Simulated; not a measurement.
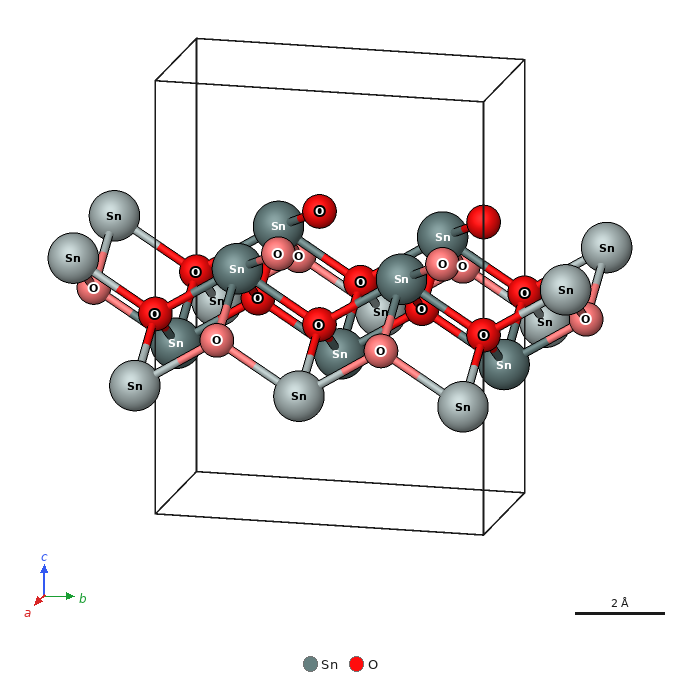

*The input geometry (ball-and-stick view of the 1 × 2 repeat of the cell, with the vacuum cut short, seen slightly off an axis; neighbours outside the cell are drawn fainter). An atom can appear more than once, as a periodic image.*

Run report: Sn₂O₃, geometry relaxation (part 1 of 3)

- system: Sn₂O₃ (slab, 5 atoms in the cell)
- method: DFT PBE+D3(BJ), scalar-relativistic, plane waves, PAW, PAW set soft_1, spin-polarised

The structure derives from an entry of the Crystallography Open Database. The input holds or restrains some coordinates. Forces given for the steps count only the free coordinates.

Input file
```yaml
crystal:
  lattice:
    - [3.8201707215, 0.0, 0.0]
    - [0.0, 3.8201707215, 0.0]
    - [0.0, 0.0, 17.8630363687]
  atoms:
    - { symbol: Sn, position: [0.5, 0.0, 0.2239260962] }
    - { symbol: O, position: [0.0, 0.0, 0.2900692848] }
    - { symbol: O, position: [0.5, 0.5, 0.2900692848] }
    - { symbol: Sn, position: [0.0, 0.5, 0.3562124735] }
    - { symbol: O, position: [0.3333333333, 0.8333333333, 0.3988585442], spin: 2.0 }
basis:
  ecutwfc: 420
kpoints:
  mp_grid: { grid: [7, 7, 1] }
hamiltonian:
  xc: pbe
  pseudopotentials: { kind: paw, paw: { folder: soft_1 } }
  dispersion: d3bj
scf:
  occupations: { method: gaussian, width: 0.05 }
output:
  forces: true
  eigenvalues: true
  populations: true
magnetization:
  spin_polarized: true
relax:
  adjacent_minimum: "off"
  f_tol: 0.025
  max_steps: 16
  constraints: [{ sites: [0, 1, 2, 3] }, { sites: [4], fix: xy }]
efield:
  axis: 3
  dipole_correction: true
  ramp_width: 0.04
```

Launched with:
```bash
dft run input.yaml --threads 1 --pin off --max-ram 3072MiB --backend cpu --events-out ev --progress --plain --runs-dir out
```

The program's output
```
Engine: dft, x86_64-unknown-linux-gnu
Pseudopotentials: kind: paw
Pseudopotential: Sn, paw, valence charge 14, recommended cutoff 420 eV (normal), [file]
Pseudopotential: O, paw, valence charge 6, recommended cutoff 420 eV (normal), [file]
Functional definition: PBE
  parameter kappa = 0.804
  parameter beta = 0.06672455060314922
  exchange = pbe_x(kappa = kappa, mu = beta*pi^2/3)
  correlation = pbe_c(beta = beta)
Crystal: 5 atoms, lattice volume = 260.688 Å³
Basis set: ecut = 420 eV, 5099 PW (Γ), exchange–correlation on 54×54×240 points (8 copies of the dense FFT grid, shifted against one another)
Bands: 29, of which v1, the nominal top of the filled ones, is band 23 counted from 1 (22 counted from 0)
Symmetry: 2 space group operations
k-points: 16 of 49 (time reversal used)
Non-local potential: Sn, projectors of the file, l = 0: 2, l = 1: 2, l = 2: 2, l = 3: 1
Non-local potential: O, projectors of the file, l = 0: 2, l = 1: 2, l = 2: 1
PAW form: soft (Blöchl's): semilocal exchange-correlation on the pseudo side does not see the compensation charge
PAW one-centre angular grid: Sn, 590 points (default); XC on 64 Gauss nodes
PAW one-centre angular grid: O, 110 points (default); XC on 64 Gauss nodes
Initial density: superposition of atomic densities (neutral atoms: chi_scale 0, normalization atom)
Starting moments: Σ|m| = 2 μB on 1 of 5 sites
Initial wavefunctions: pseudopotential atomic-orbital guess
Functional: x = pbe(κ = 0.804, μ = 0.2195149727645171), c = pbe(β = 0.06672455060314922)
SCF iter   1: F=—  HF=-13752.882632 eV  |F-HF|=—  |Δ(HF+E_count)|=         —  Δρ=6.67e-2 (↑3.48e-2 ↓6.67e-2)  dr2=2.34e1  dr2_m=2.50e0  M=0.000 μB ∫|m|=0.559 μB  β_m=0.30  ethr=3.10e-3  p=-0.000 e·Å  D=-2.58e-6 V/Å  ΔV_dip=0.00 eV  dr2_dipole=3.04e-1  V_vac-E_F(+/−)=7.37/7.37 eV  ⟨swp⟩=8.0  Hψ=4946  notcnv=0
efield: sawtooth ramp at fractional position 0.7914 (placed from the atoms, in the widest stretch of the axis that holds none; the zero of the levels goes with the place), width 0.0400; the density the first Hamiltonian is built on has a dipole p = -0.000 e·Å; the dipole correction subtracts the counter field D = -2.58e-6 V/Å, which shifts the + side's vacuum level by +0.00 eV against the − side's; the planar-averaged density in the ramp window peaks in size at 1.5e-6 e/Å³
preconditioner: auto → Resta (q_TF=auto, 2.043 Å⁻¹)  ε∞=1.8  [insulator: Δε(μ)=0.192 eV  Ē_g=17.790 eV  σ=0.050 eV  W_gap=0.99  n_scr=38 (ndim 8)  ℏωp=15.6 eV  f_vac=0.635  D(μ)=0.02/eV (n_scr^D=0)  ε∞_Penn≈1.8  vacuum switching on, ρ_ref=2.3e-2 e/Å³]
spin=Collinear: Resta preconditioning applied to the charge; magnetization (m = ρ↑ − ρ↓) channel mixes plain (no charge-response kernel on spin).
SCF iter   2: F=—  HF=-13748.016538 eV  |F-HF|=—  |Δ(HF+E_count)|=    4.87e0  Δρ=2.65e-2 (↑2.65e-2 ↓1.72e-2)  dr2=1.45e0  dr2_m=8.20e-1  M=0.310 μB ∫|m|=0.695 μB  β_m=0.30  ethr=3.10e-3  p=-0.179 e·Å  D=-1.25e-1 V/Å  ΔV_dip=2.22 eV  dr2_dipole=7.54e-2  V_vac-E_F(+/−)=6.37/4.15 eV  ⟨swp⟩=4.8  Hψ=2676  notcnv=0  defer=51  κ⁻¹=1.0e0(r=1)
preconditioner: auto → LDOS  [metal: Δε(μ)=0.011 eV  Ē_g=17.163 eV  σ=0.050 eV  W_gap=0.12  n_scr=38 (ndim 8)  ℏωp=15.6 eV  f_vac=0.642  D(μ)=5.54/eV (n_scr^D=38)]
spin=Collinear: LDOS preconditioning applied to the charge; magnetization (m = ρ↑ − ρ↓) channel mixes plain (no charge-response kernel on spin).
SCF iter   3: F=—  HF=-13748.029527 eV  |F-HF|=—  |Δ(HF+E_count)|=   1.30e-2  Δρ=1.97e-2 (↑1.97e-2 ↓1.67e-2)  dr2=6.50e-1  dr2_m=6.38e-1  M=0.104 μB ∫|m|=0.576 μB  β_m=0.30  ethr=3.10e-3  p=-0.175 e·Å  D=-1.21e-1 V/Å  ΔV_dip=2.17 eV  dr2_dipole=2.42e-2  V_vac-E_F(+/−)=6.53/4.36 eV  ⟨swp⟩=2.0  Hψ=1313  notcnv=0  defer=49  κ⁻¹=1.2e-2(r=2)
SCF iter   4: F=—  HF=-13748.047268 eV  |F-HF|=—  |Δ(HF+E_count)|=   1.77e-2  Δρ=1.39e-2 (↑1.39e-2 ↓1.18e-2)  dr2=1.14e-1  dr2_m=3.74e-1  M=0.089 μB ∫|m|=0.500 μB  β_m=0.30  ethr=1.41e-3  p=-0.182 e·Å  D=-1.27e-1 V/Å  ΔV_dip=2.26 eV  dr2_dipole=1.97e-2  V_vac-E_F(+/−)=6.41/4.15 eV  ⟨swp⟩=2.7  Hψ=1444  notcnv=0  defer=49  κ⁻¹=1.7e-3(r=3)
SCF iter   5: F=—  HF=-13748.119169 eV  |F-HF|=—  |Δ(HF+E_count)|=   7.19e-2  Δρ=1.17e-2 (↑9.48e-3 ↓1.17e-2)  dr2=3.29e-2  dr2_m=2.63e-1  M=0.019 μB ∫|m|=0.420 μB  β_m=0.30  ethr=2.48e-4  p=-0.169 e·Å  D=-1.17e-1 V/Å  ΔV_dip=2.09 eV  dr2_dipole=8.57e-4  V_vac-E_F(+/−)=6.51/4.42 eV  ⟨swp⟩=2.8  Hψ=1484  notcnv=0  defer=49  κ⁻¹=7.3e-4(r=4)
SCF iter   6: F=—  HF=-13748.170612 eV  |F-HF|=—  |Δ(HF+E_count)|=   5.14e-2  Δρ=8.50e-3 (↑8.50e-3 ↓8.21e-3)  dr2=4.79e-3  dr2_m=1.66e-1  M=0.006 μB ∫|m|=0.359 μB  β_m=0.30  ethr=7.16e-5  p=-0.166 e·Å  D=-1.15e-1 V/Å  ΔV_dip=2.06 eV  dr2_dipole=7.12e-4  V_vac-E_F(+/−)=6.45/4.39 eV  ⟨swp⟩=3.1  Hψ=1901  notcnv=0  defer=49  κ⁻¹=1.9e-5(r=5)
SCF iter   7: F=—  HF=-13748.202854 eV  |F-HF|=—  |Δ(HF+E_count)|=   3.22e-2  Δρ=6.98e-3 (↑6.44e-3 ↓6.98e-3)  dr2=1.68e-3  dr2_m=1.07e-1  M=0.000 μB ∫|m|=0.300 μB  β_m=0.30  ethr=1.04e-5  p=-0.159 e·Å  D=-1.10e-1 V/Å  ΔV_dip=1.97 eV  dr2_dipole=7.37e-5  V_vac-E_F(+/−)=6.50/4.53 eV  ⟨swp⟩=2.2  Hψ=1400  notcnv=0  defer=49
Mixer restart at iter 7: flushing history
spin-set hold released at iteration 7 (site moments contracting): the magnetisation degrees of freedom join the quasi-Newton model from the next iteration; the mixer history was flushed
SCF iter   8: F=—  HF=-13748.222793 eV  |F-HF|=—  |Δ(HF+E_count)|=   1.99e-2  Δρ=5.56e-3 (↑5.16e-3 ↓5.56e-3)  dr2=8.80e-4  dr2_m=6.85e-2  M=0.000 μB ∫|m|=0.252 μB  β_m=0.56  ethr=3.65e-6  p=-0.159 e·Å  D=-1.10e-1 V/Å  ΔV_dip=1.97 eV  dr2_dipole=4.45e-5  V_vac-E_F(+/−)=6.51/4.54 eV  ⟨swp⟩=2.7  Hψ=1312  notcnv=0  defer=49
density mixer auto → msr1: a metal under ldos (density of states about μ 0.63 of a free-electron gas's, 38 screened modes)
SCF iter   9: F=—  HF=-13748.258329 eV  |F-HF|=—  |Δ(HF+E_count)|=   3.55e-2  Δρ=1.23e-3 (↑1.23e-3 ↓1.14e-3)  dr2=1.20e-3  dr2_m=3.05e-3  M=0.000 μB ∫|m|=0.078 μB  β_m=0.63  ethr=1.91e-6  p=-0.159 e·Å  D=-1.10e-1 V/Å  ΔV_dip=1.97 eV  dr2_dipole=3.99e-5  V_vac-E_F(+/−)=6.57/4.61 eV  ⟨swp⟩=4.0  Hψ=2344  notcnv=0  defer=48
SCF iter  10: F=—  HF=-13748.260286 eV  |F-HF|=—  |Δ(HF+E_count)|=   1.96e-3  Δρ=4.04e-4 (↑3.67e-4 ↓4.04e-4)  dr2=9.69e-5  dr2_m=3.28e-4  M=0.000 μB ∫|m|=0.033 μB  β_m=0.81  ethr=1.91e-6  p=-0.161 e·Å  D=-1.12e-1 V/Å  ΔV_dip=2.00 eV  dr2_dipole=2.27e-6  V_vac-E_F(+/−)=6.59/4.59 eV  ⟨swp⟩=2.8  Hψ=1946  notcnv=0  defer=48
SCF iter  11: F=—  HF=-13748.260814 eV  |F-HF|=—  |Δ(HF+E_count)|=   5.28e-4  Δρ=1.47e-4 (↑1.38e-4 ↓1.47e-4)  dr2=2.00e-5  dr2_m=4.42e-5  M=0.000 μB ∫|m|=0.012 μB  β_m=0.91  ethr=2.11e-7  p=-0.161 e·Å  D=-1.11e-1 V/Å  ΔV_dip=1.99 eV  dr2_dipole=1.03e-6  V_vac-E_F(+/−)=6.59/4.60 eV  ⟨swp⟩=3.0  Hψ=1782  notcnv=0  defer=48
SCF iter  12: F=—  HF=-13748.260888 eV  |F-HF|=—  |Δ(HF+E_count)|=   7.36e-5  Δρ=4.99e-5 (↑4.99e-5 ↓4.53e-5)  dr2=7.94e-6  dr2_m=3.77e-6  M=0.000 μB ∫|m|=0.003 μB  β_m=0.94  ethr=3.40e-8  p=-0.161 e·Å  D=-1.12e-1 V/Å  ΔV_dip=2.00 eV  dr2_dipole=2.60e-7  V_vac-E_F(+/−)=6.59/4.60 eV  ⟨swp⟩=15.7  Hψ=5616  notcnv=0
SCF iter  13: F=—  HF=-13748.260890 eV  |F-HF|=—  |Δ(HF+E_count)|=   2.95e-6  Δρ=2.63e-5 (↑2.63e-5 ↓2.30e-5)  dr2=2.86e-6  dr2_m=8.88e-7  M=0.000 μB ∫|m|=0.001 μB  β_m=0.94  ethr=1.73e-8  p=-0.161 e·Å  D=-1.12e-1 V/Å  ΔV_dip=1.99 eV  dr2_dipole=9.18e-14  V_vac-E_F(+/−)=6.59/4.60 eV  ⟨swp⟩=7.8  Hψ=3930  notcnv=0
SCF iter  14: F=—  HF=-13748.260892 eV  |F-HF|=—  |Δ(HF+E_count)|=   1.46e-6  Δρ=1.04e-5 (↑1.04e-5 ↓9.66e-6)  dr2=6.62e-7  dr2_m=1.28e-7  M=0.000 μB ∫|m|=0.000 μB  β_m=0.81  ethr=6.22e-9  p=-0.161 e·Å  D=-1.12e-1 V/Å  ΔV_dip=1.99 eV  dr2_dipole=9.23e-8  V_vac-E_F(+/−)=6.59/4.60 eV  ⟨swp⟩=6.8  Hψ=3603  notcnv=0
SCF iter  15: F=—  HF=-13748.260892 eV  |F-HF|=—  |Δ(HF+E_count)|=   3.41e-7  Δρ=2.80e-6 (↑2.59e-6 ↓2.80e-6)  dr2=1.26e-8  dr2_m=1.39e-8  M=0.000 μB ∫|m|=0.000 μB  β_m=0.86  ethr=1.44e-9  p=-0.161 e·Å  D=-1.12e-1 V/Å  ΔV_dip=1.99 eV  dr2_dipole=3.92e-11  V_vac-E_F(+/−)=6.59/4.60 eV  ⟨swp⟩=5.8  Hψ=3301  notcnv=0
SCF iter  16: F=-13748.260892 eV  HF=-13748.260892 eV  |F-HF|=1.25e-8  |Δ(HF+E_count)|=   1.15e-8  Δρ=9.78e-7 (↑9.78e-7 ↓8.61e-7)  dr2=5.74e-9  dr2_m=1.06e-9  M=0.000 μB ∫|m|=0.000 μB  ethr=2.73e-11  p=-0.161 e·Å  D=-1.12e-1 V/Å  ΔV_dip=1.99 eV  dr2_dipole=3.45e-10  V_vac-E_F(+/−)=6.59/4.60 eV  ⟨swp⟩=3.4  Hψ=2314  notcnv=0
WARN: the starting moments were not kept: the SCF closed with an absolute magnetisation of 4.1e-5 μB, where they sum to 2 μB in size (1 site). That is at most 0.1 of that sum. Measured as dr2_m measures the in/out step, that magnetisation stands 5.6e-10 eV from none, at or under the dr2_threshold of 1.6e-5 eV: it is no larger than a step whose dr2_m would equal this threshold. The system may hold no moment; this SCF shows only that its start led to no more than that. To try another start: raise the starting moments (crystal.atoms[].spin, magnetization.per_species, magnetization.initial_magnetization, or on a non-collinear deck that types none of these the spinor_matrix: blocks that start its atoms; where the total moment is fixed, keep their sum and leave initial_magnetization as it is; typed ones take the place of any that the run laid by itself, positive ones on a crystal's lanthanoids without a Hubbard term where scf.initial_density.shell_occupations: [] is typed) or, if the notice of its spin-set hold's release reads "site moments contracting" or "site moments show no strong build", lengthen the hold (scf.mixing.spin_hold: { on: { confirm: 4 } }). Each may lead to a state that holds a moment. A second SCF, from the converged charge density, with the starting moments and any scf.initial_density.shell_occupations laid on it anew, would have followed, and was not run: the deck does not ask for one (magnetization.retry_lost_moments is false, the default). To let it run, set magnetization.retry_lost_moments: true and run the deck again, where that key's refused combinations let it; where memory then withholds it, that run's warning says so.
SCF 1 converged in 16 iterations: F = -13748.260892 eV  dr2 = 5.74e-9
  greatest PAW one-centre occupation: 0.994 electrons in one spin orbital (limit 2), on the Sn atom at site 3 (counted from 0), in its partial waves of l = 2
relax step   1: F+E_penalty+E_count = -13748.26089231 eV  Δ(F+E_penalty+E_count) = +0.000e0 eV  max|allowed force component| = 1.957e0 eV/Å  Δτ_max = 0.0000 Å  (16 SCF iters, dr2 threshold 1.56e-5 eV, accepted)
Initial density: handed on by an earlier stage of this run
Starting moments: Σ|m| = 2 μB on 1 of 5 sites; this step starts from the density that it was given
Initial wavefunctions: those handed on with the density
iter 1 solved again at ethr=3.30e-4 eV; its pass at ethr=3.10e-3 eV (dr2=1.52e-1 eV) is discarded
```

Run time: the PBE+D3(BJ) relaxation behind this (5 atoms in its input) needed 4.7 min of wall time on one thread of AMD EPYC 7571, with a peak memory of 0.58 GiB. The host was shared with other jobs. The program was a development build.
